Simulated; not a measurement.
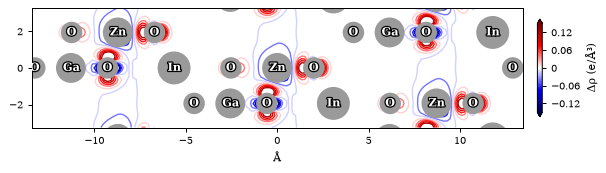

Figure 1: ZnInGaO4. Density of the crystal less the densities of its Zn sublattice and of the rest (In, Ga and O), each computed alone with the atoms in place (the rest with spin, the Zn sublattice without): a map on the (110) plane of the conventional cell, with grey discs over the atomic cores. Cores are masked to 0.8 Å (Zn), 0.9 Å (In), 0.8 Å (Ga) and 0.6 Å (O).

Space group R3m. The cell comes from a database of computed structures, not from a measurement.

Theory: DFT PBE, scalar-relativistic, plane waves, PAW.

Core electrons are frozen (PAW), so the fields are smoothed inside the atomic spheres.

**What does the difference density show?**

Over the whole cell, outside the masked cores, the largest gain lies at the edge of the masked core of O, and the largest loss lies at the edge of the masked core of O. About 0.7 e is rearranged for each Zn atom. By Bader's partition Zn carries +1.25 e, so it gives electrons to the rest.

**How much energy binds the Zn sublattice to the rest, with both frozen?**

E(crystal) − E(Zn sublattice) − E(rest) is −7.0 eV for each Zn atom (negative: bound). The references are the frozen sublattices, not the elements, so this isn't a formation energy. A moment in a sublattice run without spin would make it less negative.

Cost: 3 timed runs behind this took 9.1 s to 3.2 min of wall time each, on 2 threads of Intel Xeon Platinum 8259CL (Skylake/Cascade Lake). Launch command: `dft run input.yaml --threads 2 --pin off --max-ram 4096MiB --backend cpu --events-out ev --progress --plain --runs-dir out`. The hosts were shared, so the times are rough. The program was a development build.
